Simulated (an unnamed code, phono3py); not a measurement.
# Scattering channels in AlAs (F-43m), one at a time, part 3 of 4

The second- and third-order constants of AlAs come from an earlier supercell run; what does phono3py make of them?

What experiment has found for this phase:
- thermal conductivity 98 W/m/K near room temperature (given in “Combining the AFLOW GIBBS and Elastic Libraries to efficiently and robustly screen thermo-mechanical properties of solids”, 2017, arXiv:1611.05714)

phono3py 4.10.0; DFT LDA, scalar-relativistic, plane waves, PAW; PAW set soft_1; phono3py on the unnamed code's force constants.

So far, κ at 300 K (W/m/K): step 2 (relaxation-time solution) 87.5; step 9 (q-mesh of the transport sums 17×17×17) 85.8; step 10 (q-mesh of the transport sums 23×23×23) 91.0; step 12 (boundary mean free path 0.01 micrometre) 5.72; step 13 (boundary mean free path 1 micrometre) 63.4.

## 15. Adding coherences, third order supercell 3×3×3, supercell 6×6×6

Close branches can carry heat by tunnelling between them, which the particle picture leaves out.

File phono3py.yaml:

```yaml
phono3py:
  version: "4.10.0"
  frequency_unit_conversion_factor: 15.633302
  symmetry_tolerance: 1.00000e-05

physical_unit:
  atomic_mass: "AMU"
  length: "angstrom"

space_group:
  type: "F-43m"
  number: 216
  Hall_symbol: "F -4 2 3"

primitive_matrix:
- [  1.000000000000000,  0.000000000000000,  0.000000000000000 ]
- [  0.000000000000000,  1.000000000000000,  0.000000000000000 ]
- [  0.000000000000000,  0.000000000000000,  1.000000000000000 ]

supercell_matrix:
- [   3,   0,   0 ]
- [   0,   3,   0 ]
- [   0,   0,   3 ]

# [primitive_cell block left out]
unit_cell:
  lattice:
  - [     0.000000000000000,     2.814436708000000,     2.814436708000000 ] # a
  - [     2.814436708000000,     0.000000000000000,     2.814436708000000 ] # b
  - [     2.814436708000000,     2.814436708000000,     0.000000000000000 ] # c
  points:
  - symbol: Al # 1
    coordinates: [  0.000000000000000,  0.000000000000000,  0.000000000000000 ]
    mass: 26.981538
    reduced_to: 1
  - symbol: As # 2
    coordinates: [  0.250000000000000,  0.250000000000000,  0.250000000000000 ]
    mass: 74.921595
    reduced_to: 2

# [supercell block left out]
phonon_supercell_matrix:
- [   6,   0,   0 ]
- [   0,   6,   0 ]
- [   0,   0,   6 ]

# [phonon_primitive_cell block left out]
# [phonon_supercell block left out]
nac:
  born_effective_charge:
  - # 1 (Al)
    - [  2.148050714916756,  0.000000000000000,  0.000000000000000 ]
    - [  0.000000000000000,  2.148050714916756,  0.000000000000000 ]
    - [  0.000000000000000,  0.000000000000000,  2.148050714916756 ]
  - # 2 (As)
    - [ -2.148050714916756,  0.000000000000000,  0.000000000000000 ]
    - [  0.000000000000000, -2.148050714916756,  0.000000000000000 ]
    - [  0.000000000000000,  0.000000000000000, -2.148050714916756 ]
  dielectric_constant:
    - [  9.438149174788510,  0.000000000000000,  0.000000000000000 ]
    - [  0.000000000000000,  9.438149174788506,  0.000000000000000 ]
    - [  0.000000000000000,  0.000000000000000,  9.438149174788510 ]
  unit_conversion_factor: 14.399645
```

Launch:

```
phono3py phono3py.yaml --mesh 19 19 19 --br --isotope --tt smm19 --ts 100 150 200 300 400 500 600 800
```

What it wrote:

```text
[banner, memory and clock lines left out]
Rust backend (phonors) using rayon (8 threads).
Running in phono3py.load mode.
Spglib version 2.8.0
----------------------------- General settings -----------------------------
Run mode: conductivity-RTA
HDF5 data compression filter: gzip
Crystal structure was read from "phono3py.yaml".
Supercell (dim): [3 3 3]
Phonon supercell (dim-fc2): [6 6 6]
Primitive matrix:
  [1. 0. 0.]
  [0. 1. 0.]
  [0. 0. 1.]
Spacegroup: F-43m (216)
Use -v option to watch primitive cell, unit cell, and supercell structures.
NAC parameters were read from "phono3py.yaml".
fc3 was read from "fc3.hdf5".
fc2 was read from "fc2.hdf5".
----------------------------- Force constants ------------------------------
Max drift of fc3: 0.00000000 (zzz) 0.00000000 (zzz) 0.00000000 (zzz)
Max drift of fc2: 0.00000000 (yy) 0.00000000 (yy)
--------------------------- Calculation settings ---------------------------
Non-analytical term correction (NAC): True
NAC unit conversion factor:  14.39964
BZ integration: Tetrahedron-method
Temperature:  100.0  150.0  200.0  300.0  400.0 ... 800.0
Cutoff frequency: 0.01
Mesh sampling: [ 19 19 19 ]
Generating grid system ... [ 19 19 19 ]
fc3-r2q-transformation over three atoms: True
Optional transport type: SMM19
--------------------------- Phonon calculations ----------------------------
  PRB 50, 13035(R) (1994), PRB 55, 10355 (1997)
  G-cutoff distance: 1.17, Number of G-points: 307, Lambda: 0.37
Running harmonic phonon calculations...
-------------------- Lattice thermal conductivity (RTA) --------------------
Running heat capacity calculations...
Running velocity calculations...
Running isotope scattering calculations with tetrahedron method...
======================= Grid point 0 (1/220) =======================
q-point: ( 0.00  0.00  0.00)
Boundary mean free path (millimeter): 1000.000
Mass variance parameters: 0.00e+00 0.00e+00
Number of triplets: 220
Frequency     group velocity (x, y, z)     |gv|
  -0.000   (   0.000    0.000    0.000)    0.000
  -0.000   (   0.000    0.000    0.000)    0.000
  -0.000   (   0.000    0.000    0.000)    0.000
  10.749   (  -0.000    0.000    0.000)    0.000
  10.749   (  -0.000    0.000   -0.000)    0.000
  10.749   (   0.000    0.000   -0.000)    0.000
======================= Grid point 1 (2/220) =======================
q-point: ( 0.05  0.00  0.00)
Boundary mean free path (millimeter): 1000.000
Mass variance parameters: 0.00e+00 0.00e+00
Number of triplets: 670
Frequency     group velocity (x, y, z)     |gv|
   0.469   ( -16.473   16.473   16.473)   28.531
   0.469   ( -16.473   16.473   16.473)   28.531
   1.026   ( -36.045   36.045   36.045)   62.431
  10.730   (   1.355   -1.355   -1.355)    2.347
  10.730   (   1.355   -1.355   -1.355)    2.347
  11.824   (   0.618   -0.618   -0.618)    1.071
[217 grid points left out]
======================= Grid point 1647 (220/220) =======================
q-point: (-0.26  0.47  0.21)
Boundary mean free path (millimeter): 1000.000
Mass variance parameters: 0.00e+00 0.00e+00
Number of triplets: 1810
Frequency     group velocity (x, y, z)     |gv|
   3.641   (  10.204    4.465   -0.000)   11.138
   3.959   (  -5.456    1.110    0.000)    5.567
   5.819   (   0.378   -2.165    0.000)    2.198
  10.023   (   4.693   -0.372   -0.000)    4.707
  10.117   (  -3.032    5.741   -0.000)    6.492
  10.260   (  -4.224   -8.706    0.000)    9.677
=================== End of collection of collisions ===================
----------- Thermal conductivity (W/m-k) with tetrahedron method -----------
#          T(K)        xx         yy         zz         yz         xz         xy
K_intra   100.0     354.899    354.899    354.899     -0.000      0.000      0.000
K_intra   150.0     195.849    195.849    195.849     -0.000      0.000      0.000
K_intra   200.0     137.336    137.336    137.336     -0.000      0.000      0.000
K_intra   300.0      87.467     87.467     87.467     -0.000      0.000      0.000
K_intra   400.0      64.620     64.620     64.620     -0.000      0.000      0.000
K_intra   500.0      51.350     51.350     51.350     -0.000      0.000      0.000
K_intra   600.0      42.639     42.639     42.639     -0.000      0.000      0.000
K_intra   800.0      31.867     31.867     31.867     -0.000      0.000      0.000

K_inter   100.0       1.269      1.269      1.269      0.000      0.000     -0.000
K_inter   150.0       0.722      0.722      0.722     -0.000      0.000     -0.000
K_inter   200.0       0.520      0.520      0.520     -0.000      0.000      0.000
K_inter   300.0       0.363      0.363      0.363     -0.000      0.000      0.000
K_inter   400.0       0.296      0.296      0.296     -0.000      0.000      0.000
K_inter   500.0       0.255      0.255      0.255     -0.000      0.000      0.000
K_inter   600.0       0.227      0.227      0.227     -0.000      0.000      0.000
K_inter   800.0       0.191      0.191      0.191     -0.000      0.000      0.000

K_TOT     100.0     356.168    356.168    356.168     -0.000      0.000      0.000
K_TOT     150.0     196.571    196.571    196.571     -0.000      0.000      0.000
K_TOT     200.0     137.856    137.856    137.856     -0.000      0.000      0.000
K_TOT     300.0      87.830     87.830     87.830     -0.000      0.000      0.000
K_TOT     400.0      64.916     64.916     64.916     -0.000      0.000      0.000
K_TOT     500.0      51.605     51.605     51.605     -0.000      0.000      0.000
K_TOT     600.0      42.866     42.866     42.866     -0.000      0.000      0.000
K_TOT     800.0      32.058     32.058     32.058     -0.000      0.000      0.000

Thermal conductivity related properties were written into
"kappa-m191919.hdf5".
Summary of calculation was written in "phono3py.yaml".
```

Run time: 27 s. Hardware: 8 threads of Arm Neoverse V1, shared host; peak memory 0.23 GiB.

Numbers from this step:

```yaml
kappa_at_300_k: 87.83 W/m/K
kappa_xx_yy_zz_at_300_k: 87.83, 87.83, 87.83 W/m/K
```

W/m/K. Kappa, by row:

```csv
T (K),xx,yy,zz,yz,xz,xy,intra mean,inter mean
100,356.2,356.2,356.2,0,0,0,354.9,1.269
150,196.6,196.6,196.6,0,0,0,195.8,0.7221
200,137.9,137.9,137.9,0,0,0,137.3,0.5201
300,87.83,87.83,87.83,0,0,0,87.47,0.3634
400,64.92,64.92,64.92,0,0,0,64.62,0.2958
500,51.61,51.61,51.61,0,0,0,51.35,0.2554
600,42.87,42.87,42.87,0,0,0,42.64,0.2275
800,32.06,32.06,32.06,0,0,0,31.87,0.191
```

κ at 300 K goes from 87.5 in the base run to 87.8 W/(m K).

## 16. Gaussian smearing, third order supercell 3×3×3, supercell 6×6×6

A Gaussian replaces the tetrahedron method for energy conservation; its width must match the mesh.

phono3py.yaml is that of step 15.

Launch:

```
phono3py phono3py.yaml --mesh 19 19 19 --br --isotope --sigma 0.03 --ts 100 300 600
```

What it wrote:

```text
[banner, memory and clock lines left out]
Rust backend (phonors) using rayon (8 threads).
Running in phono3py.load mode.
Spglib version 2.8.0
----------------------------- General settings -----------------------------
Run mode: conductivity-RTA
HDF5 data compression filter: gzip
Crystal structure was read from "phono3py.yaml".
Supercell (dim): [3 3 3]
Phonon supercell (dim-fc2): [6 6 6]
Primitive matrix:
  [1. 0. 0.]
  [0. 1. 0.]
  [0. 0. 1.]
Spacegroup: F-43m (216)
Use -v option to watch primitive cell, unit cell, and supercell structures.
NAC parameters were read from "phono3py.yaml".
fc3 was read from "fc3.hdf5".
fc2 was read from "fc2.hdf5".
----------------------------- Force constants ------------------------------
Max drift of fc3: 0.00000000 (zzz) 0.00000000 (zzz) 0.00000000 (zzz)
Max drift of fc2: 0.00000000 (yy) 0.00000000 (yy)
--------------------------- Calculation settings ---------------------------
Non-analytical term correction (NAC): True
NAC unit conversion factor:  14.39964
BZ integration: Smearing=0.03
Temperature:  100.0  300.0  600.0
Cutoff frequency: 0.01
Mesh sampling: [ 19 19 19 ]
Generating grid system ... [ 19 19 19 ]
fc3-r2q-transformation over three atoms: True
--------------------------- Phonon calculations ----------------------------
  PRB 50, 13035(R) (1994), PRB 55, 10355 (1997)
  G-cutoff distance: 1.17, Number of G-points: 307, Lambda: 0.37
Running harmonic phonon calculations...
-------------------- Lattice thermal conductivity (RTA) --------------------
Running heat capacity calculations...
Running velocity calculations...
Running isotope scattering calculations sigma=0.03...
======================= Grid point 0 (1/220) =======================
q-point: ( 0.00  0.00  0.00)
Boundary mean free path (millimeter): 1000.000
Mass variance parameters: 0.00e+00 0.00e+00
Number of triplets: 220
Frequency     group velocity (x, y, z)     |gv|
  -0.000   (   0.000    0.000    0.000)    0.000
  -0.000   (   0.000    0.000    0.000)    0.000
  -0.000   (   0.000    0.000    0.000)    0.000
  10.749   (   0.000    0.000    0.000)    0.000
  10.749   (   0.000    0.000    0.000)    0.000
  10.749   (   0.000    0.000   -0.000)    0.000
======================= Grid point 1 (2/220) =======================
q-point: ( 0.05  0.00  0.00)
Boundary mean free path (millimeter): 1000.000
Mass variance parameters: 0.00e+00 0.00e+00
Number of triplets: 670
Frequency     group velocity (x, y, z)     |gv|
   0.469   ( -16.473   16.473   16.473)   28.531
   0.469   ( -16.473   16.473   16.473)   28.531
   1.026   ( -36.045   36.045   36.045)   62.431
  10.730   (   1.355   -1.355   -1.355)    2.347
  10.730   (   1.355   -1.355   -1.355)    2.347
  11.824   (   0.618   -0.618   -0.618)    1.071
[217 grid points left out]
======================= Grid point 1647 (220/220) =======================
q-point: (-0.26  0.47  0.21)
Boundary mean free path (millimeter): 1000.000
Mass variance parameters: 0.00e+00 0.00e+00
Number of triplets: 1810
Frequency     group velocity (x, y, z)     |gv|
   3.641   (  10.204    4.465   -0.000)   11.138
   3.959   (  -5.456    1.110    0.000)    5.567
   5.819   (   0.378   -2.165    0.000)    2.198
  10.023   (   4.693   -0.372   -0.000)    4.707
  10.117   (  -3.032    5.741   -0.000)    6.492
  10.260   (  -4.224   -8.706    0.000)    9.677
=================== End of collection of collisions ===================
----------- Thermal conductivity (W/m-k) for sigma=0.03 -----------
#  T(K)        xx         yy         zz         yz         xz         xy
  100.0     356.030    356.030    356.030     -0.000      0.000      0.000
  300.0      87.290     87.290     87.290     -0.000      0.000      0.000
  600.0      42.517     42.517     42.517     -0.000      0.000      0.000

Thermal conductivity related properties and sigma 0.03
were written into "kappa-m191919-s0.03.hdf5".
Summary of calculation was written in "phono3py.yaml".
```

Run time: 23 s. Hardware: 8 threads; peak memory 0.23 GiB.

Numbers from this step:

```
κ at 300 K            : 87.29 W/m/K
κ xx, yy, zz at 300 K : 87.29, 87.29, 87.29 W/m/K
```

W/m/K. Kappa, by row:

```csv
T (K),xx,yy,zz,yz,xz,xy
100,356,356,356,0,0,0
300,87.29,87.29,87.29,0,0,0
600,42.52,42.52,42.52,0,0,0
```

With a width of 0.03 THz κ at 300 K is 87.3 W/(m K), -0.2 % from the tetrahedron value.

## 17. Gaussian smearing, third order supercell 3×3×3, supercell 6×6×6 (run 2)

A Gaussian replaces the tetrahedron method for energy conservation; its width must match the mesh.

phono3py.yaml is that of step 16.

Launch:

```
phono3py phono3py.yaml --mesh 19 19 19 --br --isotope --sigma 0.4 --ts 100 300 600
```

What it wrote:

```text
[banner, memory and clock lines left out]
Rust backend (phonors) using rayon (8 threads).
Running in phono3py.load mode.
Spglib version 2.8.0
----------------------------- General settings -----------------------------
Run mode: conductivity-RTA
HDF5 data compression filter: gzip
Crystal structure was read from "phono3py.yaml".
Supercell (dim): [3 3 3]
Phonon supercell (dim-fc2): [6 6 6]
Primitive matrix:
  [1. 0. 0.]
  [0. 1. 0.]
  [0. 0. 1.]
Spacegroup: F-43m (216)
Use -v option to watch primitive cell, unit cell, and supercell structures.
[...]
10.117   (  -3.032    5.741   -0.000)    6.492
  10.260   (  -4.224   -8.706    0.000)    9.677
=================== End of collection of collisions ===================
----------- Thermal conductivity (W/m-k) for sigma=0.4 -----------
#  T(K)        xx         yy         zz         yz         xz         xy
  100.0     303.021    303.021    303.021     -0.000      0.000      0.000
  300.0      75.764     75.764     75.764     -0.000      0.000      0.000
  600.0      36.763     36.763     36.763     -0.000      0.000      0.000

Thermal conductivity related properties and sigma 0.4
were written into "kappa-m191919-s0.4.hdf5".
Summary of calculation was written in "phono3py.yaml".
```

Run time: 23 s. Hardware: 8 threads; peak memory 0.23 GiB.

Numbers from this step:

* κ at 300 K: 75.76 W/m/K
* κ xx, yy, zz at 300 K: 75.76, 75.76, 75.76 W/m/K

W/m/K. Kappa, by row:

```csv
T (K),xx,yy,zz,yz,xz,xy
100,303,303,303,0,0,0
300,75.76,75.76,75.76,0,0,0
600,36.76,36.76,36.76,0,0,0
```

With a width of 0.4 THz κ at 300 K is 75.8 W/(m K), -13.4 % from the tetrahedron value; a width this large blurs energy conservation.

For the κ at 300 K, step 16 gave 87.3 W/m/K; this run, with sigma 0.4 THz, gives 75.8 W/m/K (-13 %).

## 18. Two-phonon phase space, third order supercell 3×3×3, supercell 6×6×6

The two-phonon density of states counts the channels open to a mode, without matrix elements.

phono3py.yaml is that of step 17.

Launch:

```
phono3py phono3py.yaml --mesh 23 23 23 --jdos --gp 0 --num-freq-points 80
```

What it wrote:

```text
[banner, memory and clock lines left out]
Rust backend (phonors) using rayon (8 threads).
Running in phono3py.load mode.
Spglib version 2.8.0
----------------------------- General settings -----------------------------
Run mode: jdos
HDF5 data compression filter: gzip
Crystal structure was read from "phono3py.yaml".
Supercell (dim): [3 3 3]
Phonon supercell (dim-fc2): [6 6 6]
Primitive matrix:
  [1. 0. 0.]
  [0. 1. 0.]
  [0. 0. 1.]
Spacegroup: F-43m (216)
Use -v option to watch primitive cell, unit cell, and supercell structures.
NAC parameters were read from "phono3py.yaml".
fc3 was read from "fc3.hdf5".
fc2 was read from "fc2.hdf5".
----------------------------- Force constants ------------------------------
Max drift of fc3: 0.00000000 (zzz) 0.00000000 (zzz) 0.00000000 (zzz)
Max drift of fc2: 0.00000000 (yy) 0.00000000 (yy)
--------------------------- Calculation settings ---------------------------
Non-analytical term correction (NAC): True
NAC unit conversion factor:  14.39964
BZ integration: Tetrahedron-method
Cutoff frequency: 0.01
Number of frequency sampling points: 80
Mesh sampling: [ 23 23 23 ]
Generating grid system ... [ 23 23 23 ]
  PRB 50, 13035(R) (1994), PRB 55, 10355 (1997)
  G-cutoff distance: 1.17, Number of G-points: 307, Lambda: 0.37
--------------------------------- Joint DOS ---------------------------------
Running harmonic phonon calculations...
======================= Grid point 0 (1/1) =======================
q-point: ( 0.00  0.00  0.00)
Number of triplets: 364
Frequency
  -0.000
  -0.000
  -0.000
  10.749
  10.749
  10.749
Tetrahedron method is used.
Calculations at 80 frequency points are divided into 8 batches.
1/8: [ 1  2  3  4  5  6  7  8  9 10]
2/8: [11 12 13 14 15 16 17 18 19 20]
3/8: [21 22 23 24 25 26 27 28 29 30]
4/8: [31 32 33 34 35 36 37 38 39 40]
5/8: [41 42 43 44 45 46 47 48 49 50]
6/8: [51 52 53 54 55 56 57 58 59 60]
7/8: [61 62 63 64 65 66 67 68 69 70]
8/8: [71 72 73 74 75 76 77 78 79 80]
JDOS is written into "jdos-m232323-g0.dat".
```

Wall time 2.2 s (8 threads); peak memory 0.23 GiB.

The joint density of states at Gamma has structure finer than the step of the table below, so its rows give means over 2 THz, whole bins alone (the curve runs from 0 to 23.8 THz). Peaks (THz: height): absorption class 0.6: 7.96, 1.8: 2.62, 4.2: 4.58, 7.2: 5.78; decay class 8.4: 2.03, 13.3: 6.12, 16.0: 6.7, 20.8: 6.60.

Joint density of states at Gamma against frequency; means over each step:

```csv
frequency (THz),absorption class (1/THz),decay class (1/THz)
2,2.31,0.0595
4,2.30,0.502
6,2.83,1.45
8,3.86,1.48
10,0.458,0.758
12,0.00646,2.06
14,0,4.38
16,0,2.76
18,0,0.123
20,0,2.70
22,0,1.77
```

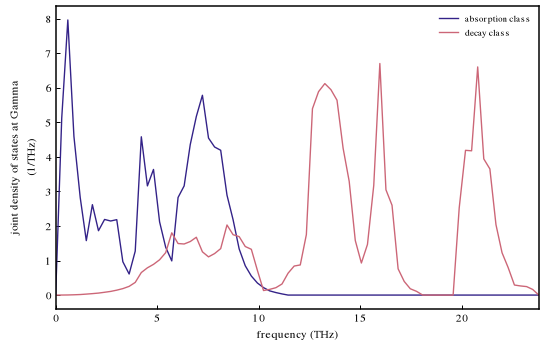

Joint density of states at Gamma against frequency.

(Part 3 of 4 ends here.)

[Logs are printed without paths, hosts, clocks, repeated set-up lines and the standing remarks that a program may print on its own settings, such as how far it seeks lower states.]

[Hosts, paths, dates, database ids (printed as entryN), source tags and the programs' standing remarks are cut or masked in the printed files.]

[A step with changed settings may run another functional than the one named; its input shows which.]
